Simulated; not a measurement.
# AlPd2: one candidate structure, part 2 of 3

Aim: relax AlPd2 from this start, structure listed in a database for this formula (Pnma, No. 62), and see where it ends.

DFT PBE, scalar-relativistic, plane waves, PAW. The steps go on from the part before.

### 3 The relaxation

input.yaml

```yaml
crystal:
  lattice:
    - [5.41975902, 0.0, 0.0]
    - [0.0, 4.07169292, 0.0]
    - [0.0, 0.0, 7.81286848]
  atoms:
    - { symbol: Al, position: [0.80539885, 0.75, 0.8948673] }
    - { symbol: Al, position: [0.19460115, 0.25, 0.1051327] }
    - { symbol: Al, position: [0.30539885, 0.75, 0.6051327] }
    - { symbol: Al, position: [0.69460115, 0.25, 0.3948673] }
    - { symbol: Pd, position: [0.4574466, 0.75, 0.28824116] }
    - { symbol: Pd, position: [0.5425534, 0.25, 0.71175884] }
    - { symbol: Pd, position: [0.9574466, 0.75, 0.21175884] }
    - { symbol: Pd, position: [0.0425534, 0.25, 0.78824116] }
    - { symbol: Pd, position: [0.33421493, 0.75, 0.93387338] }
    - { symbol: Pd, position: [0.66578507, 0.25, 0.06612662] }
    - { symbol: Pd, position: [0.83421493, 0.75, 0.56612662] }
    - { symbol: Pd, position: [0.16578507, 0.25, 0.43387338] }
basis:
  ecutwfc: 420
kpoints:
  mp_grid: { grid: [8, 10, 6] }
hamiltonian:
  xc: pbe
scf:
  occupations: { method: gaussian, width: 0.1 }
output:
  forces: true
  stress: true
  eigenvalues: true
relax:
  adjacent_minimum: "off"
  f_tol: 0.01
  max_steps: 80
  cell: { stress_tol: 0.05 }
```

Started as:

```bash
dft run input.yaml --threads 1 --pin off --max-ram 2560MiB --backend cpu --events-out ev --progress --plain --runs-dir out
```

Log:

```text
Warning: RAYON_NUM_THREADS=1 ignored (pool sized by the plan → 1); use --threads N
Engine: dft, aarch64-unknown-linux-gnu
Pseudopotentials: kind: paw
Pseudopotential: Al, paw, valence charge 3, recommended cutoff 420 eV (normal), Al.paw
Pseudopotential: Pd, paw, valence charge 18, recommended cutoff 420 eV (normal), Pd.paw
Functional definition: PBE
  parameter kappa = 0.804
  parameter beta = 0.06672455060314922
  exchange = pbe_x(kappa = kappa, mu = beta*pi^2/3)
  correlation = pbe_c(beta = beta)
Crystal: 12 atoms, lattice volume = 172.411 Å³
Basis set: ecut = 420 eV, 3365 PW (Γ), exchange–correlation on 80×60×108 points (8 copies of the dense FFT grid, shifted against one another)
Bands: 94, of which v1, the nominal top of the filled ones, is band 78 counted from 1 (77 counted from 0)
Symmetry: 8 space group operations
Space group: Pnma (ITA 62), of the structure as read, at distance tolerance 5.6e-5 Å
k-points: 120 of 480
Non-local potential: Al, projectors of the file, l = 0: 2, l = 1: 2, l = 2: 1
Non-local potential: Pd, projectors of the file, l = 0: 2, l = 1: 2, l = 2: 2, l = 3: 1
PAW form: soft (Blöchl's): semilocal exchange-correlation on the pseudo side does not see the compensation charge
PAW one-centre angular grid: Al, 110 points (default); XC on 64 Gauss nodes
PAW one-centre angular grid: Pd, 590 points (default); XC on 64 Gauss nodes
Initial density: superposition of atomic densities (neutral atoms: chi_scale 0, normalization atom), corrected by the library's trained network
Initial wavefunctions: pseudopotential atomic-orbital guess
Functional: x = pbe(κ = 0.804, μ = 0.2195149727645171), c = pbe(β = 0.06672455060314922)
SCF iter   1: F=—  HF=-57942.601164 eV  |F-HF|=—  |Δ(HF+E_count)|=         —  Δρ=2.83e-3  dr2=4.47e-3  ethr=1.77e-3  ⟨swp⟩=5.2  Hψ=41255  notcnv=0  defer=268
preconditioner: auto → Kerker (q_TF=auto, 2.683 Å⁻¹)  [metal: Δε(μ)=0.003 eV  Ē_g=7.899 eV  σ=0.100 eV  W_gap=0.02  n_scr=56 (ndim 8)  ℏωp=27.1 eV  f_vac=0.000  D(μ)=4.91/eV (n_scr^D=36)]
SCF iter   2: F=—  HF=-57942.603192 eV  |F-HF|=—  |Δ(HF+E_count)|=   2.03e-3  Δρ=1.63e-3  dr2=1.78e-3  ethr=2.87e-6  ⟨swp⟩=2.5  Hψ=19984  notcnv=0  defer=323
SCF iter   3: F=—  HF=-57942.604164 eV  |F-HF|=—  |Δ(HF+E_count)|=   9.72e-4  Δρ=1.98e-4  dr2=4.96e-5  ethr=1.14e-6  ⟨swp⟩=2.0  Hψ=15621  notcnv=0  defer=323
SCF iter   4: F=—  HF=-57942.604036 eV  |F-HF|=—  |Δ(HF+E_count)|=   1.29e-4  Δρ=6.07e-5  dr2=6.25e-6  ethr=3.18e-8  ⟨swp⟩=2.2  Hψ=16386  notcnv=0  defer=323
SCF iter   5: F=—  HF=-57942.604035 eV  |F-HF|=—  |Δ(HF+E_count)|=   9.37e-7  Δρ=1.61e-5  dr2=4.74e-7  ethr=4.00e-9  ⟨swp⟩=2.1  Hψ=16197  notcnv=0  defer=323
SCF iter   6: F=-57942.604035 eV  HF=-57942.604035 eV  |F-HF|=4.42e-8  |Δ(HF+E_count)|=   1.05e-7  Δρ=5.96e-6  dr2=6.80e-8  ethr=6.41e-11  ⟨swp⟩=8.9  Hψ=47650  notcnv=0
SCF 1 converged in 6 iterations: F = -57942.604035 eV  dr2 = 6.80e-8
relax step   1: F+E_penalty+E_count = -57942.60403451 eV  Δ(F+E_penalty+E_count) = +0.000e0 eV  max|allowed force component| = 2.569e-2 eV/Å  Δτ_max = 0.0000 Å  P = +4.023 GPa  Ω = 172.411 Å³  (6 SCF iters, dr2 threshold 1.00e-7 eV, accepted)
Crystal: 12 atoms, lattice volume = 178.534 Å³
Basis set: ecut = 420 eV, 3477 PW (Γ), exchange–correlation on 80×60×108 points (8 copies of the dense FFT grid, shifted against one another)
Initial density: handed on by an earlier stage of this run
Initial wavefunctions: those handed on with the density
iter 1 solved again at ethr=7.03e-5 eV; its pass at ethr=3.10e-3 eV (dr2=1.10e-1 eV) is discarded
SCF iter   1: F=—  HF=-57942.667712 eV  |F-HF|=—  |Δ(HF+E_count)|=         —  Δρ=6.39e-3  dr2=1.10e-1  ethr=7.03e-5  ⟨swp⟩=1.9  Hψ=53338  notcnv=0
preconditioner: auto → Kerker (q_TF=auto, 2.668 Å⁻¹)  [metal: Δε(μ)=0.011 eV  Ē_g=7.672 eV  σ=0.100 eV  W_gap=0.06  n_scr=56 (ndim 8)  ℏωp=26.7 eV  f_vac=0.000  D(μ)=4.97/eV (n_scr^D=36)]
SCF iter   2: F=—  HF=-57942.649479 eV  |F-HF|=—  |Δ(HF+E_count)|=   1.82e-2  Δρ=3.35e-3  dr2=3.21e-2  ethr=7.03e-5  ⟨swp⟩=1.0  Hψ=11280  notcnv=0
SCF iter   3: F=—  HF=-57942.642040 eV  |F-HF|=—  |Δ(HF+E_count)|=   7.44e-3  Δρ=6.66e-4  dr2=1.56e-3  ethr=2.06e-5  ⟨swp⟩=2.4  Hψ=15950  notcnv=0
SCF iter   4: F=—  HF=-57942.641711 eV  |F-HF|=—  |Δ(HF+E_count)|=   3.29e-4  Δρ=1.96e-4  dr2=9.66e-5  ethr=9.98e-7  ⟨swp⟩=2.2  Hψ=16582  notcnv=0
SCF iter   5: F=—  HF=-57942.641558 eV  |F-HF|=—  |Δ(HF+E_count)|=   1.53e-4  Δρ=6.15e-5  dr2=7.45e-6  ethr=6.19e-8  ⟨swp⟩=2.1  Hψ=16802  notcnv=0
SCF iter   6: F=-57942.641556 eV  HF=-57942.641556 eV  |F-HF|=1.17e-7  |Δ(HF+E_count)|=   2.14e-6  Δρ=1.80e-5  dr2=3.59e-7  ethr=7.69e-10  ⟨swp⟩=6.3  Hψ=46585  notcnv=0
SCF 2 converged in 6 iterations: F = -57942.641556 eV  dr2 = 3.59e-7
relax step   2: F+E_penalty+E_count = -57942.64155610 eV  Δ(F+E_penalty+E_count) = -3.752e-2 eV  max|allowed force component| = 5.595e-2 eV/Å  Δτ_max = 0.0221 Å  P = -1.614 GPa  Ω = 178.534 Å³  energy of the carried Pulay correction = -2.579e-3 eV  (6 SCF iters, dr2 threshold 1.20e-6 eV, accepted)
Crystal: 12 atoms, lattice volume = 176.681 Å³
Basis set: ecut = 420 eV, 3457 PW (Γ), exchange–correlation on 80×60×108 points (8 copies of the dense FFT grid, shifted against one another)
iter 1 solved again at ethr=7.07e-6 eV; its pass at ethr=3.10e-3 eV (dr2=1.10e-2 eV) is discarded
SCF iter   1: F=—  HF=-57942.656710 eV  |F-HF|=—  |Δ(HF+E_count)|=         —  Δρ=2.12e-3  dr2=1.07e-2  ethr=7.07e-6  ⟨swp⟩=1.5  Hψ=44288  notcnv=0
preconditioner: auto → Kerker (q_TF=auto, 2.672 Å⁻¹)  [metal: Δε(μ)=0.013 eV  Ē_g=7.699 eV  σ=0.100 eV  W_gap=0.07  n_scr=56 (ndim 8)  ℏωp=26.8 eV  f_vac=0.000  D(μ)=5.03/eV (n_scr^D=36)]
SCF iter   2: F=—  HF=-57942.654863 eV  |F-HF|=—  |Δ(HF+E_count)|=   1.85e-3  Δρ=1.13e-3  dr2=3.16e-3  ethr=6.87e-6  ⟨swp⟩=1.0  Hψ=11280  notcnv=0
SCF iter   3: F=—  HF=-57942.654101 eV  |F-HF|=—  |Δ(HF+E_count)|=   7.61e-4  Δρ=1.97e-4  dr2=1.12e-4  ethr=2.02e-6  ⟨swp⟩=2.1  Hψ=15833  notcnv=0
SCF iter   4: F=—  HF=-57942.653959 eV  |F-HF|=—  |Δ(HF+E_count)|=   1.43e-4  Δρ=6.03e-5  dr2=8.77e-6  ethr=7.15e-8  ⟨swp⟩=2.3  Hψ=16604  notcnv=0
iter 5 did not close the SCF: its close was put off for the readings that it lacked (scf_convergence_deferred on its scf_iter line)
SCF iter   5: F=-57942.653955 eV  HF=-57942.653956 eV  |F-HF|=5.64e-7  |Δ(HF+E_count)|=   2.66e-6  Δρ=2.02e-5  dr2=8.69e-7  ethr=5.62e-9  ⟨swp⟩=2.1  Hψ=16867  notcnv=0
SCF iter   6: F=-57942.653956 eV  HF=-57942.653956 eV  |F-HF|=1.84e-8  |Δ(HF+E_count)|=   2.52e-7  Δρ=6.40e-6  dr2=4.76e-8  ethr=5.57e-10  ⟨swp⟩=2.1  Hψ=34251  notcnv=0
SCF 3 converged in 6 iterations: F = -57942.653956 eV  dr2 = 4.76e-8
relax step   3: F+E_penalty+E_count = -57942.65395558 eV  Δ(F+E_penalty+E_count) = -1.240e-2 eV  max|allowed force component| = 2.023e-2 eV/Å  Δτ_max = 0.0106 Å  P = -0.054 GPa  Ω = 176.681 Å³  energy of the carried Pulay correction = -1.808e-3 eV  (6 SCF iters, dr2 threshold 1.20e-6 eV, accepted)
[... 11 lines left out ...]
relax step   4: F+E_penalty+E_count = -57942.65433782 eV  Δ(F+E_penalty+E_count) = -3.822e-4 eV  max|allowed force component| = 3.207e-3 eV/Å  Δτ_max = 0.0040 Å  P = -0.008 GPa  Ω = 176.615 Å³  energy of the carried Pulay correction = -1.781e-3 eV  (6 SCF iters, dr2 threshold 2.56e-8 eV, accepted)
Initial wavefunctions: pseudopotential atomic-orbital guess (no wavefunctions were taken with the density)
iter 1 solved again at ethr=2.71e-8 eV; its pass at ethr=3.10e-3 eV (dr2=4.23e-5 eV) is discarded
SCF iter   1: F=—  HF=-57942.655998 eV  |F-HF|=—  |Δ(HF+E_count)|=         —  Δρ=1.94e-4  dr2=1.95e-6  ethr=2.71e-8  ⟨swp⟩=3.0  Hψ=71093  notcnv=0
preconditioner: auto → Kerker (q_TF=auto, 2.672 Å⁻¹)  [metal: Δε(μ)=0.013 eV  Ē_g=7.712 eV  σ=0.100 eV  W_gap=0.07  n_scr=56 (ndim 8)  ℏωp=26.8 eV  f_vac=0.000  D(μ)=5.04/eV (n_scr^D=36)]
SCF iter   2: F=—  HF=-57942.656000 eV  |F-HF|=—  |Δ(HF+E_count)|=   2.01e-6  Δρ=9.85e-5  dr2=4.93e-7  ethr=1.25e-9  ⟨swp⟩=2.0  Hψ=16923  notcnv=0
SCF iter   3: F=—  HF=-57942.656043 eV  |F-HF|=—  |Δ(HF+E_count)|=   4.29e-5  Δρ=6.66e-6  dr2=3.61e-9  ethr=3.16e-10  ⟨swp⟩=2.0  Hψ=18218  notcnv=0
SCF iter   4: F=—  HF=-57942.656043 eV  |F-HF|=—  |Δ(HF+E_count)|=   1.80e-7  Δρ=5.15e-7  dr2=2.42e-10  ethr=2.31e-12  ⟨swp⟩=2.2  Hψ=19475  notcnv=0
iter 5 did not close the SCF: its close was put off for the readings that it lacked (scf_convergence_deferred on its scf_iter line)
SCF iter   5: F=-57942.656043 eV  HF=-57942.656043 eV  |F-HF|=0.00e0  |Δ(HF+E_count)|=  1.60e-10  Δρ=8.79e-8  dr2=1.89e-11  ethr=1.00e-12  ⟨swp⟩=1.0  Hψ=11280  notcnv=0
SCF iter   6: F=-57942.656043 eV  HF=-57942.656043 eV  |F-HF|=0.00e0  |Δ(HF+E_count)|=    0.00e0  Δρ=3.53e-8  dr2=3.24e-12  ethr=1.00e-12  ⟨swp⟩=2.3  Hψ=29752  notcnv=0
SCF 5 converged in 6 iterations: F = -57942.656043 eV  dr2 = 3.24e-12
relax step   5: F+E_penalty+E_count = -57942.65604289 eV  Δ(F+E_penalty+E_count) = -1.705e-3 eV  max|allowed force component| = 3.241e-3 eV/Å  Δτ_max = 0.0000 Å  P = -0.013 GPa  Ω = 176.615 Å³  stress off target by 3.57e-2 GPa  SCF on the basis re-selected at this cell (its energy is not comparable with the rows above)  (6 SCF iters)
basis re-selected at this cell: Δ(F+E_penalty+E_count) = -1.705e-3 eV, ΔP = -0.005 GPa vs the last step (what re-selecting the basis moved, of the pressure what is left beyond the Pulay correction that the steps carried, after the strain that the cell walked since its last selection, with what the two solves' SCF thresholds leave and, on support functions, any second-order correction that the steps lacked; it is no measure of the basis error at this ecutwfc). This SCF's stress stands 3.57e-2 GPa from its target on what of the cell is left free (relax.cell.stress_tol is 5.00e-2 GPa) and its largest allowed force component is 3.24e-3 eV/Å (relax.f_tol is 1.00e-2 eV/Å): within both
SCF converged after 6 iterations
Free energy (F): -57942.656043 eV
Harris-Foulkes:  -57942.656043 eV  (|F-HF|=0.00e0)
Internal energy: -57942.630851 eV  (E = F + TS)
E sigma→0 (E₀):  -57942.643447 eV
Entropy (-TS):   -0.025192 eV (-2.099 meV/atom)
Fermi energy:    16.424261 eV
--- Per-component energies (eV) ---
  E_band       = -1509.425026
  E_kinetic    = 4213.805710
  E_local      = -18021.524429  (includes V_loc(G=0)·N_el)
  E_nonlocal   = 1772.419913
  E_hartree    = 7498.848664
  E_xc         = -1515.961549
  E_vxc        = -1819.115460  (∫ρ·V_xc dr)
  E_paw        = -31872.269464  (= ΣΔE_a)
  E_vpaw       = -2652.709605  (= ΣTr[D̂ρ^β])
  E_aug_tail   = 0.001639  (compensation charges beyond the density's cutoff)
  E_ewald      = -20017.951334
  E_smearing   = -0.025192  (= −TS)
  E_closure    = -0.000000  (closes the sum)
  Σ components = -57942.656043   (vs F -57942.656043, Δ=0.00e0)
--- Forces (eV/Å), atoms counted from 1 ---
  atom   1  Al     0.00191793    -0.00000000    -0.00062629
  atom   2  Al    -0.00191793    -0.00000000     0.00062629
  atom   3  Al     0.00191793    -0.00000000     0.00062629
  atom   4  Al    -0.00191793     0.00000000    -0.00062629
  atom   5  Pd     0.00036246     0.00000000     0.00257596
  atom   6  Pd    -0.00036246    -0.00000000    -0.00257596
  atom   7  Pd     0.00036246     0.00000000    -0.00257596
  atom   8  Pd    -0.00036246    -0.00000000     0.00257596
  atom   9  Pd     0.00324075    -0.00000000    -0.00083454
  atom  10  Pd    -0.00324075     0.00000000     0.00083454
  atom  11  Pd     0.00324075     0.00000000     0.00083454
  atom  12  Pd    -0.00324075     0.00000000    -0.00083454
  max |Σ_I F_I| component: 4.99e-18 eV/Å
--- Stress (GPa, compression-positive) ---
        0.021997       0.000000      -0.000000
        0.000000      -0.025176      -0.000000
       -0.000000      -0.000000      -0.035697
  P = ⅓ Tr σ = -0.0130 GPa (-0.130 kbar)
--- Band table (eV; the first three rows and the last of 120) ---
  k-point 0: bands = ["-68.1247", "-68.1226", "-68.1155", "-68.1151", "-68.0338", "-68.0322", "-68.0202", "-68.0200", "-33.9220", "-33.9168", "-33.9157", "-33.9060", "-33.9022", "-33.8826", "-33.8791", "-33.8769", "-33.8678", "-33.8499", "-33.8333", "-33.8175", "-33.8132", "-33.8068", "-33.8012", "-33.7926", "-33.7787", "-33.7689", "-33.7376", "-33.7371", "-33.7328", "-33.7029", "-33.6459", "-33.6451", "7.2677", "9.3864", "9.3914", "10.5408", "10.9184", "11.4415", "11.4518", "11.4827", "11.5821", "11.7291", "11.8918", "11.9844", "12.0040", "12.0167", "12.0949", "12.2468", "12.3929", "12.4216", "12.4612", "12.6196", "13.1777", "13.2044", "13.5225", "13.7142", "13.7214", "13.7613", "13.7734", "13.8499", "13.9177", "13.9288", "14.1087", "14.1186", "14.2154", "14.2448", "14.2736", "14.4753", "14.6591", "14.7914", "14.9616", "14.9888", "15.1253", "15.4403", "15.4778", "15.6305", "15.8755", "16.2389", "16.5457", "17.0769", "18.4085", "18.8464", "19.4773", "20.5601", "20.7426", "21.2818", "21.5700", "21.6158", "22.2061", "22.9183", "23.1203", "23.2921", "23.8182", "23.8697"]
  k-point 1: bands = ["-68.1246", "-68.1228", "-68.1155", "-68.1152", "-68.0337", "-68.0323", "-68.0202", "-68.0200", "-33.9206", "-33.9166", "-33.9162", "-33.9052", "-33.9007", "-33.8913", "-33.8800", "-33.8731", "-33.8680", "-33.8447", "-33.8349", "-33.8189", "-33.8120", "-33.8066", "-33.8020", "-33.7941", "-33.7777", "-33.7693", "-33.7406", "-33.7336", "-33.7311", "-33.7044", "-33.6459", "-33.6452", "7.3415", "8.8847", "9.7795", "10.4955", "11.0226", "11.4633", "11.4698", "11.5183", "11.6111", "11.7509", "11.8880", "11.9627", "11.9709", "12.0399", "12.0502", "12.1881", "12.4006", "12.4557", "12.5423", "12.5602", "13.1130", "13.2615", "13.3230", "13.5745", "13.7305", "13.7730", "13.8119", "13.8134", "13.9514", "13.9705", "14.1318", "14.1347", "14.2635", "14.3365", "14.4077", "14.4389", "14.6950", "14.7727", "14.9096", "15.0541", "15.1431", "15.2474", "15.4349", "15.6065", "16.0403", "16.4370", "16.6156", "16.9824", "18.4928", "18.6114", "18.9912", "20.0051", "21.3839", "21.6075", "21.6587", "21.9453", "22.0883", "22.8660", "23.1081", "23.2694", "23.8311", "24.0404"]
  k-point 2: bands = ["-68.1242", "-68.1232", "-68.1154", "-68.1152", "-68.0334", "-68.0326", "-68.0201", "-68.0200", "-33.9167", "-33.9165", "-33.9164", "-33.9024", "-33.9014", "-33.8980", "-33.8822", "-33.8809", "-33.8571", "-33.8397", "-33.8364", "-33.8230", "-33.8085", "-33.8061", "-33.8037", "-33.7981", "-33.7753", "-33.7706", "-33.7406", "-33.7357", "-33.7233", "-33.7088", "-33.6458", "-33.6454", "7.5591", "8.3651", "10.0364", "10.3801", "11.2197", "11.4419", "11.5523", "11.6558", "11.6945", "11.7708", "11.8266", "11.9047", "11.9622", "11.9786", "12.0896", "12.0927", "12.4551", "12.4633", "12.4689", "12.6593", "13.0202", "13.1276", "13.3191", "13.3698", "13.6406", "13.6453", "13.7332", "13.8720", "13.9877", "14.0583", "14.2522", "14.2615", "14.2847", "14.3672", "14.5555", "14.5602", "14.7192", "14.7869", "14.8422", "14.8474", "15.2731", "15.4107", "15.4246", "15.6193", "16.1408", "16.2982", "16.8456", "17.3208", "17.3622", "18.9835", "19.0601", "19.1047", "21.5133", "21.5465", "21.9117", "22.2693", "22.6105", "22.8103", "23.1880", "23.6212", "23.9508", "24.0181"]
  k-point 119: bands = ["-68.1189", "-68.1189", "-68.1189", "-68.1189", "-68.0271", "-68.0271", "-68.0271", "-68.0271", "-33.9140", "-33.9140", "-33.9140", "-33.9140", "-33.8982", "-33.8982", "-33.8982", "-33.8982", "-33.8436", "-33.8436", "-33.8436", "-33.8436", "-33.7784", "-33.7784", "-33.7784", "-33.7784", "-33.7593", "-33.7593", "-33.7593", "-33.7593", "-33.6925", "-33.6925", "-33.6925", "-33.6925", "10.1030", "10.1030", "10.1030", "10.1030", "11.0030", "11.0030", "11.0030", "11.0030", "12.2508", "12.2508", "12.2508", "12.2508", "12.4487", "12.4487", "12.4487", "12.4487", "12.7124", "12.7124", "12.7124", "12.7124", "12.9611", "12.9611", "12.9611", "12.9611", "13.4277", "13.4277", "13.4277", "13.4277", "13.8725", "13.8725", "13.8725", "13.8725", "14.1835", "14.1835", "14.1835", "14.1835", "14.4797", "14.4797", "14.4797", "14.4797", "14.6843", "14.6843", "14.6843", "14.6843", "16.1093", "16.1093", "16.1093", "16.1093", "18.4220", "18.4220", "18.4220", "18.4220", "20.6302", "20.6302", "20.6302", "20.6302", "23.5743", "23.5743", "23.5743", "23.5743", "24.5337", "24.5337"]
--- Relaxed structure (4 steps of the walk, 4 accepted, 1 SCFs on fresh bases) ---
  F+E_penalty+E_count = -57942.65604289 eV   max|allowed force component| = 3.241e-3 eV/Å   (the final SCF, on the basis selected at the relaxed cell)
  cell:  # Å, volume = 176.6152 Å³
    - [5.474005961868002, 0.0, 0.0]
    - [0.0, 4.103494947663662, 0.0]
    - [0.0, 0.0, 7.862651464215663]
  atoms:
    - { symbol: Al, position: [0.8030638747648949, 0.7500000000000002, 0.8946733005051647] }
    - { symbol: Al, position: [0.1969361252351049, 0.25000000000000006, 0.1053266994948355] }
    - { symbol: Al, position: [0.3030638747648951, 0.7500000000000002, 0.6053266994948356] }
    - { symbol: Al, position: [0.696936125235105, 0.25000000000000006, 0.3946733005051645] }
    - { symbol: Pd, position: [0.45886134890035796, 0.7500000000000002, 0.2885761052700015] }
    - { symbol: Pd, position: [0.541138651099642, 0.25000000000000006, 0.7114238947299986] }
    - { symbol: Pd, position: [0.9588613489003581, 0.7500000000000002, 0.21142389472999853] }
    - { symbol: Pd, position: [0.04113865109964201, 0.25000000000000006, 0.7885761052700015] }
    - { symbol: Pd, position: [0.33400921484672386, 0.7500000000000002, 0.9335127348592428] }
    - { symbol: Pd, position: [0.6659907851532764, 0.25000000000000006, 0.06648726514075741] }
    - { symbol: Pd, position: [0.8340092148467239, 0.7500000000000002, 0.5664872651407574] }
    - { symbol: Pd, position: [0.16599078515327628, 0.25000000000000006, 0.43351273485924263] }
```

Wall time 10 min (1 thread of Arm Neoverse V1, shared host); peak memory 1.3 GiB.

Step by step:

```csv
step,energy from step 1 (eV/cell),largest force component (eV/Å),pressure (GPa),volume (Å³)
1,0.0000,0.0257,4.02,172.41
2,-0.0375,0.0559,-1.61,178.53
3,-0.0499,0.0202,-0.05,176.68
4,-0.0503,0.0032,-0.01,176.62
5,-0.0520,0.0032,-0.01,176.62
```

Step 1 is the start. Step 5 repeats the geometry before it on a plane-wave basis chosen anew for that cell, so its energy need not be comparable with the rows above.

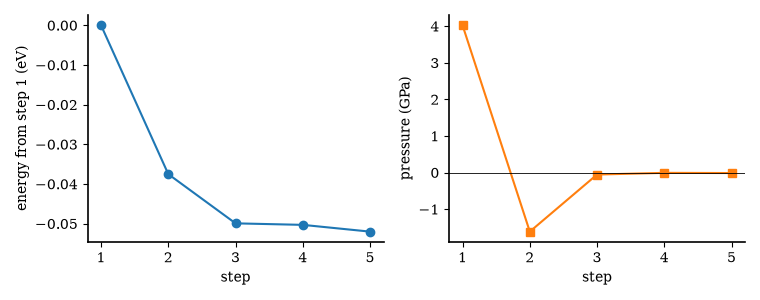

Energy and pressure along the relaxation.

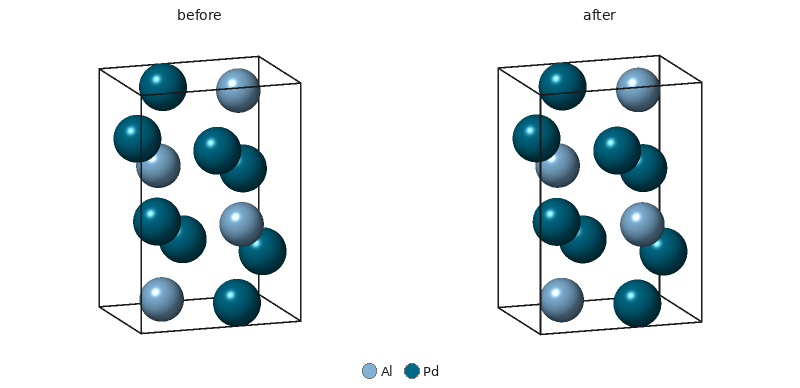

The structure before (left) and after (right) the relaxation, drawn at the same scale. The change is too small to see at this scale.

|  | before | after | change |
| --- | --- | --- | --- |
| a (Å) | 5.420 | 5.474 | +1.0 % |
| b (Å) | 4.072 | 4.103 | +0.8 % |
| c (Å) | 7.813 | 7.863 | +0.6 % |
| volume (Å³/atom) | 14.37 | 14.72 | +2.4 % |
| shortest distance (Å) | 2.548 | 2.569 | +0.8 % |
| space group (0.01 Å) | Pnma | Pnma | same |

The run keeps the 8 symmetry operations of the start, so it could not have lowered the symmetry.

(Part 2 of 3 ends here.)
